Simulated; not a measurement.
# K2SO4 (Cmcm): V_K (site 2), q = 0, part 2 of 2

Aim: the structure, spin and electronic states of V_K (site 2) in K2SO4 (Cmcm) with charge 0. The model is a cell of 56 host atoms with 1 K taken out.

Plane-wave PAW DFT, PBEsol; relaxation and single points of a defect supercell.

So far: The structure; Relaxation, PBEsol.

## 3. Single point on the relaxed structure

Level of this step: plane-wave PAW DFT, PBEsol; single point of a neutral defect supercell on the structure relaxed with PBEsol.

Defect states can disperse in a cell of this size, so the energy is taken again at a 2×2×2 shifted mesh, on the relaxed structure. This run also reports how far each state near the gap is spread, and the spin density at the nuclei.

The sampling is now a 2×2×2 shifted mesh.

File q0_M1.point/input.yaml:

```yaml
crystal:
  checkpoint: "../q0_M1.relax.run"
  host: checkpoint
basis:
  ecutwfc: 420
  xc_grid: 2
hamiltonian:
  xc: pbesol
kpoints:
  mp_grid: { grid: [2, 2, 2], shift: [0.5, 0.5, 0.5] }
magnetization:
  spin_polarized: true
  initial_magnetization: 1
  spin_locking: { lock_magnetization: hard }
scf:
  occupations: { method: fermi_dirac, width: 0.01 }
  max_iter: 100
output:
  forces: true
  eigenvalues: true
  charged_corrections:
    epsilon: [2.29, 2.31, 2.28]
    static_epsilon: [[24.79, 0.0, 0.03], [0.0, 5.68, 0.0], [0.03, 0.0, 6.17]]
    defect_position: [0.564869, 0.244619, 0.767043]
  eigenstates: { localisation: true }
  populations: true
  efg: {}
  band_densities: [{ bands: [v1, v1] }, { bands: [c1, c1] }]
  write_density: true
  write_potential: true
  volumetric_format: npy
  elf: true
checkpoint:
  read: "../q0_M1.relax.run"
  write: "../q0_M1.point.run"
  compress: false
  write_wavefunctions: false
  write_every: 100000
```

On the command line:

```console
$ dft run input.yaml --threads 4 --pin off --max-ram 7536MiB --backend cpu --events-out ev --progress --plain --runs-dir out
```

Numbers of over 12 decimals in the logs are rounded to 6 here.

The log of the run:

```text
[...]
crystal.checkpoint: the structure is that of <dir>, a `relax` run, at its step 13: its result, under pbesol at a charge of 0 e; 55 atoms read, 0 with a starting moment; crystal.structure_sha256 for this input is
[...]
Crystal: 55 atoms, lattice volume = 918.986 Å³
Basis set: ecut = 420 eV, 17985 PW (Γ), exchange–correlation on 180×144×160 points (8 copies of the dense FFT grid, shifted against one another)
Bands: 243, of which v1, the nominal top of the filled ones, is band 188 counted from 1 (187 counted from 0)
Symmetry: 1 space group operations
[...]
k-points: 4 of 8 (time reversal used)
[...]
Stability of the state it starts from, as read at its close in the collinear treatment: not read negative (Ritz values of 1 − χ₀K, real part plus size of imaginary part, from 0.97 to 1.1, by its mixing steps under no symmetry); [...]
Starting moments: Σ|m| = 1 μB on 55 of 55 sites; this step starts from the density that it was given
[...]
iter 1 solved again at ethr=6.56e-6 eV; its pass at ethr=3.10e-3 eV (dr2=2.46e-2 eV) is discarded
SCF iter   1: F=—  HF=-47789.423066 eV  |F-HF|=—  |Δ(HF+E_count)|=         —  Δρ=1.63e-3 (↑5.08e-5 ↓1.63e-3)  dr2=2.45e-2  dr2_m=5.51e-3  M=1.000 μB ∫|m|=1.111 μB  β_m=0.30  ethr=6.56e-6  ⟨swp⟩=9.0  Hψ=14505  notcnv=0
[...]
spin=Collinear: Kerker preconditioning applied to the charge; magnetization (m = ρ↑ − ρ↓) channel mixes plain (no charge-response kernel on spin).
SCF iter   2: F=—  HF=-47789.421908 eV  |F-HF|=—  |Δ(HF+E_count)|=   1.16e-3  Δρ=9.40e-4 (↑2.09e-4 ↓9.40e-4)  dr2=9.06e-3  dr2_m=1.84e-3  M=1.000 μB ∫|m|=1.110 μB  β_m=0.30  ethr=6.54e-6  ⟨swp⟩=2.0  Hψ=2172  notcnv=0
[...]
SCF iter  23: F=-47789.421101 eV  HF=-47789.421101 eV  |F-HF|=2.07e-9  |Δ(HF+E_count)|=  7.28e-12  Δρ=2.39e-7 (↑1.33e-7 ↓2.39e-7)  dr2=3.56e-9  dr2_m=1.06e-10  M=1.000 μB ∫|m|=1.109 μB  ethr=2.68e-12  ⟨swp⟩=6.0  Hψ=8614  notcnv=0
SCF 1 converged in 23 iterations: F = -47789.421101 eV  dr2 = 3.56e-9
[...]
WARN: The input density's exchange-correlation potential varies sharply where the density is thin. Do not read a vacuum level from v_tot or v_xc, or from such a field of the output density. [...]
SCF converged after 23 iterations
[...]
Magnetization: 1.0000 μB (188.0000 up, 187.0000 down)
Absolute magnetization: 1.1096 μB (∫|ρ↑−ρ↓|, with the PAW one-centre terms)
[...]
Per-site moments (μB) at R_I (Å): [(-0.000209553, 1.099323), (-0.000214709, 1.149902), (-0.000215014, 1.148320), [... 52 left out ...]
Free energy (F): -47789.421101 eV
[...]
Internal energy: -47789.409862 eV  (E = F + TS)
E sigma→0 (E₀):  -47789.415481 eV
Entropy (-TS):   -0.011238 eV (-0.204 meV/atom)
Fermi energy:    2.748975 (↑ 5.438551, ↓ 2.748975) eV
[...]
--- Forces (eV/Å), atoms counted from 1 ---
  atom   1  K     -0.00396556     0.00073384    -0.00754348
  atom   2  K     -0.00342390     0.00375831     0.00190903
  [... 6 atoms left out ...]
  atom   9  K     -0.00307190     0.00237498     0.00938872
  [... 7 atoms left out ...]
  atom  17  S     -0.04553990    -0.05118622    -0.02913448
  [... 1 atom left out ...]
  atom  19  S     -0.03809125    -0.06996390     0.10473216
  [... 5 atoms left out ...]
  atom  25  O      0.00288901     0.01381021     0.00697002
  atom  26  O     -0.01789001     0.03784878     0.01374126
  [... 6 atoms left out ...]
  atom  33  O      0.00874263    -0.00580958    -0.01808288
  [... 7 atoms left out ...]
  atom  41  O      0.00762570     0.01608785     0.01011750
  [... 1 atom left out ...]
  atom  43  O      0.00435739     0.01244560    -0.01708589
  [... 10 atoms left out ...]
  atom  54  O      0.01130894     0.01862972    -0.02889989
  atom  55  O     -0.01256979     0.03501290     0.00018433
  max |Σ_I F_I| component: 1.46e-5 eV/Å
--- PAW observables at the nuclei: V_zz in 10²¹ V/m², potentials from the cell's mean, atoms counted from 1 ---
  [... 16 lines on atoms farther from the defect left out ...]
  atom   9  K  V_zz =    -0.690124   η = 0.1530   by run symmetry: allowed
            electrostatic potential = -2064.054310 V   contact ρ = 34664.722182 e/Å³   contact ρ_s (e/Å³): all electrons -0.007352, valence -0.007322
  [... 14 lines on atoms farther from the defect left out ...]
  atom  17  S  V_zz =    +0.237915   η = 0.7503   by run symmetry: allowed
[...]
atom  19  S  V_zz =    +0.312172   η = 0.2846   by run symmetry: allowed
[...]
atom  25  O  V_zz =   +12.430320   η = 0.0343   by run symmetry: allowed
[...]
atom  26  O  V_zz =   +12.450546   η = 0.0101   by run symmetry: allowed
[...]
atom  33  O  V_zz =   +11.946447   η = 0.0874   by run symmetry: allowed
[...]
atom  41  O  V_zz =   +12.187830   η = 0.0808   by run symmetry: allowed
[...]
atom  43  O  V_zz =   +12.355594   η = 0.0969   by run symmetry: allowed
[...]
atom  54  O  V_zz =   +12.295576   η = 0.0963   by run symmetry: allowed
[...]
atom  55  O  V_zz =   +12.156770   η = 0.0904   by run symmetry: allowed
[...]
--- Band table (eV; the first three rows and the last of 8) ---
[...]
[... further k-points left out ...]
--- Löwdin populations: 55 sites ---
  site symbol       q [e]    m [muB]
     0      K      8.1894    -0.0007
     1      K      8.1827    -0.0007
  [... 6 atoms left out ...]
     8      K      8.1836    -0.0006
  [... 7 atoms left out ...]
    16      S      3.5705    -0.0063
  [... 1 atom left out ...]
    18      S      3.5641    -0.0063
  [... 5 atoms left out ...]
    24      O      6.8256     0.0293
    25      O      6.8261     0.0253
  [... 6 atoms left out ...]
    32      O      6.7954     0.0389
  [... 7 atoms left out ...]
    40      O      6.8217     0.0472
  [... 1 atom left out ...]
    42      O      6.8264     0.0374
  [... 10 atoms left out ...]
    53      O      6.8256     0.0404
    54      O      6.8200     0.0522
  spilling = 0.013782 (of n_electrons = 375.000000)
--- Band densities, each state counted as filled ---
  window                                       electrons  max residual (eV)  cut levels
  bands: [v1, v1]                    1.000000 + 1.000000             6.1e-8           0
  bands: [c1, c1]                    1.000000 + 1.000000             1.2e-4           0
```

Wall time 4.4 min (4 threads of Arm Neoverse V1, shared host); peak memory 4.5 GiB; 17 min of CPU time.

Reading the cycles: dr2 is the Hartree energy of the density residual (eV), the measure of convergence; HF is the Harris–Foulkes estimate of the energy, which meets the free energy F at convergence.

Under PBEsol at a 2×2×2 shifted mesh the largest force component on this structure is 0.12 eV/Å, so it isn't at rest in these settings.

From eigenstates.tsv, first k-point; energies on the run's zero. The participation number counts the atoms that a state is spread over, of 55; bands count from 0.

| spin | band | energy (eV) | occupation | participation | largest share on | share |
| --- | --- | --- | --- | --- | --- | --- |
| down | 181 | 2.632 | 1.00 | 23.0 | O34 | 0.08 |
| down | 182 | 2.657 | 1.00 | 21.1 | O34 | 0.12 |
| down | 183 | 2.670 | 1.00 | 23.6 | O27 | 0.09 |
| down | 184 | 2.686 | 1.00 | 18.1 | O34 | 0.13 |
| down | 185 | 2.704 | 0.99 | 25.7 | O24 | 0.08 |
| down | 186 | 2.732 | 0.85 | 23.8 | O52 | 0.08 |
| down | 187 | 2.782 | 0.04 | 25.3 | O34 | 0.07 |
| down | 188 | 8.197 | 0.00 | 50.6 | K4 | 0.03 |
| down | 189 | 9.589 | 0.00 | 44.4 | K6 | 0.04 |
| down | 190 | 9.620 | 0.00 | 44.1 | K5 | 0.05 |
| down | 191 | 9.919 | 0.00 | 46.3 | K5 | 0.04 |
| up | 182 | 2.598 | 1.00 | 26.5 | O29 | 0.07 |
| up | 183 | 2.600 | 1.00 | 19.0 | O34 | 0.10 |
| up | 184 | 2.622 | 1.00 | 25.3 | O24 | 0.07 |
| up | 185 | 2.635 | 1.00 | 20.0 | O34 | 0.12 |
| up | 186 | 2.653 | 1.00 | 27.2 | O24 | 0.07 |
| up | 187 | 2.678 | 1.00 | 27.4 | O33 | 0.06 |
| up | 188 | 8.187 | 0.00 | 50.7 | K4 | 0.03 |
| up | 189 | 9.578 | 0.00 | 44.5 | K6 | 0.04 |
| up | 190 | 9.610 | 0.00 | 44.2 | K5 | 0.05 |
| up | 191 | 9.909 | 0.00 | 46.3 | K5 | 0.04 |
| up | 192 | 10.126 | 0.00 | 40.3 | K6 | 0.05 |

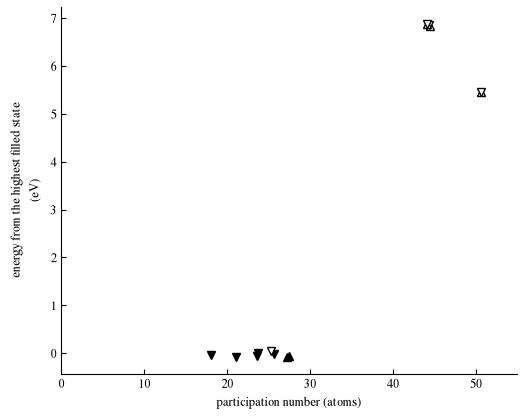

States next to the filling edge at the first k-point: energy against spread. Filled marks are occupied, open marks empty; triangles up and down are the spins.

Löwdin populations of the atoms near the centre, and their excess over far atoms of the same element, which can also hold differences between inequivalent host sites (the log counts sites from 0):

```
atom  distance from the centre (Å)  electrons  excess
 O33                          2.98      6.795  -0.034
 O41                          3.01      6.822  -0.008
 O25                          3.02      6.826  -0.004
 O54                          3.08      6.826  -0.004
 O55                          3.11      6.820  -0.010
 O43                          3.14      6.826  -0.003
 O26                          3.16      6.826  -0.004
 S19                          3.40      3.564  -0.018
```

The largest moments in the atoms' spheres: O34 0.04, O52 0.04, O27 0.04, O42 0.04, O55 0.04, O30 0.03 μB.

Contact couplings A = (2/3) μ0 ge μB gN μN ρs / (2S h), for each element's most abundant magnetic isotope:

| atom | isotope | distance from the centre (Å) | contact spin density (e/Å³) | A (MHz) |
| --- | --- | --- | --- | --- |
| S18 | 33S | 3.55 | -0.0616 | -3.1 |
| S19 | 33S | 3.40 | -0.0609 | -3.1 |
| S17 | 33S | 3.42 | -0.0605 | -3.1 |
| S23 | 33S | 3.84 | -0.0496 | -2.5 |
| S22 | 33S | 6.57 | -0.0414 | -2.1 |
| S21 | 33S | 6.63 | -0.0412 | -2.1 |
| S16 | 33S | 6.51 | -0.0405 | -2.1 |
| S20 | 33S | 4.45 | -0.0346 | -1.8 |
| O34 | 17O | 5.32 | 0.0131 | -1.2 |
| O30 | 17O | 5.84 | 0.0128 | -1.1 |

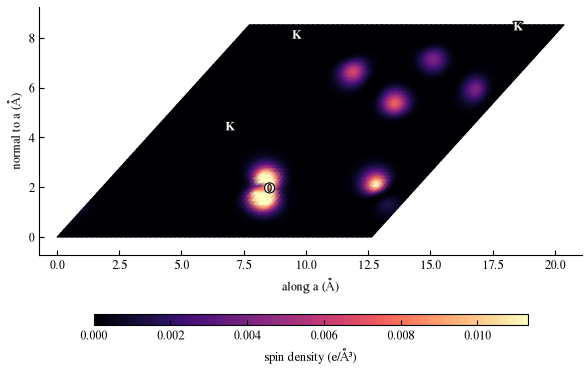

Spin density in the ac plane at fractional y = 0.245, through the centre, with atoms of K and O within 0.45 Å of it.

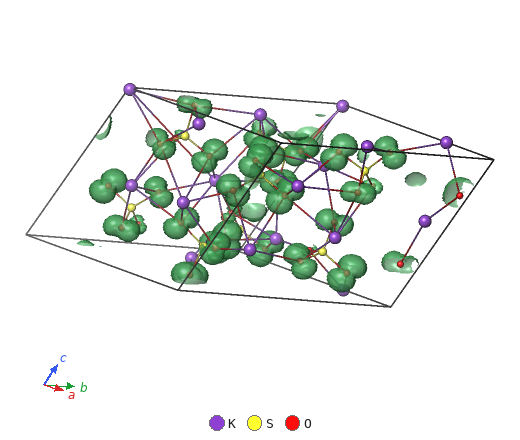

Surface of spin density = 0.007 e/Å³, which holds about 70 % of the integral of its size.

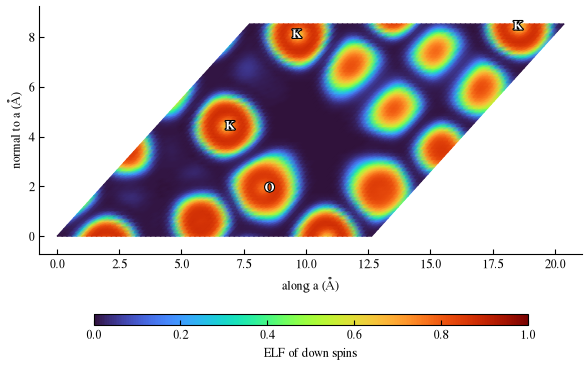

ELF of down spins in the ac plane at fractional y = 0.245, through the centre, with atoms of K and O within 0.45 Å of it. It is the smooth field of the valence electrons, not physical close to the nuclei.

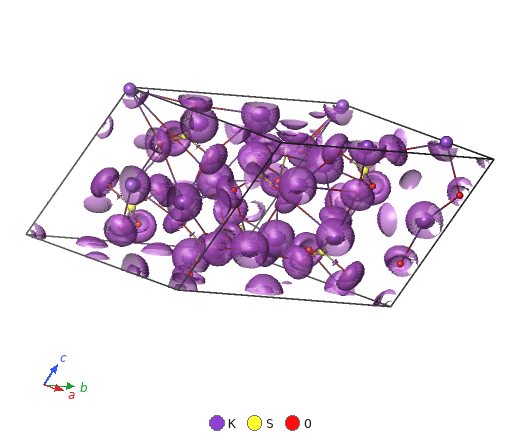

Surface of ELF of down spins = 0.81.

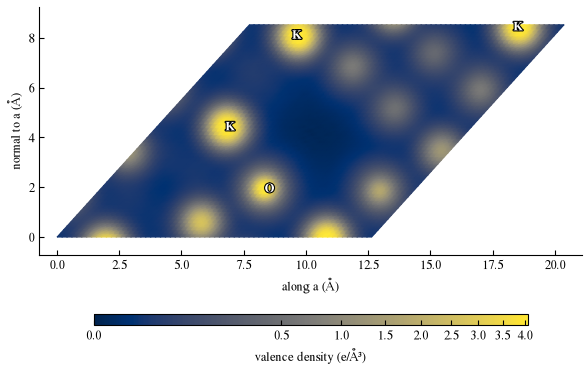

Valence density in the ac plane at fractional y = 0.245, through the centre, with atoms of K and O within 0.45 Å of it. It is the smooth field of the valence electrons, not physical close to the nuclei. The colour scale is stretched toward low values.

## 4. Results

* charge: 0
* total moment: 1.00 μB, locked in the input
* energy gained in the first finished relaxation of this state as set up: 1.60 eV, from the randomly displaced start
* largest displacement from the ideal sites: 0.44 Å
* atoms nearest to the centre: O 2.98, O 3.01, O 3.02, O 3.08, O 3.11, O 3.14, O 3.16 Å
* states at the filling edge: filled in part
* largest moment in an atom's sphere: 0.04 μB on O34; 2 others come within a tenth of that

What this shows: At charge 0 the cell relaxes by 1.60 eV from its start (a figure that depends in part on that start) in its first finished relaxation; after the last one (PBEsol) atoms stand up to 0.44 Å from the ideal sites. The energy fell by 1.598 eV from the randomly displaced start; against the sites as typed, O49 ends farthest off, by 0.44 Å, once the mean shift is taken out. Under PBEsol at a 2×2×2 shifted mesh, some levels at the filling edge are filled in part, under a smearing of 0.01 eV. Under PBEsol the spin or a carrier reads as spread out; as far as it is, those hyperfine couplings shrink as the cell grows and aren't those of a centre alone. What this leaves open: PBEsol makes the gap too small and tends to spread out bound carriers; force components of up to 0.12 eV/Å remain in a run at the final settings.

[Logs are printed without paths, hosts, clocks, repeated set-up lines and the standing remarks that a program may print on its own settings, such as how far it seeks lower states.]

[Hosts, paths, dates, database ids (printed as entryN), source tags and the programs' standing remarks are cut or masked in the printed files.]

[A defect's name tells the site on which it was built; relaxed atoms can leave that site.]

[For some hosts the program warned that the k-mesh of the response run may be too coarse for force constants and the static dielectric constant; such warnings are not shown here.]
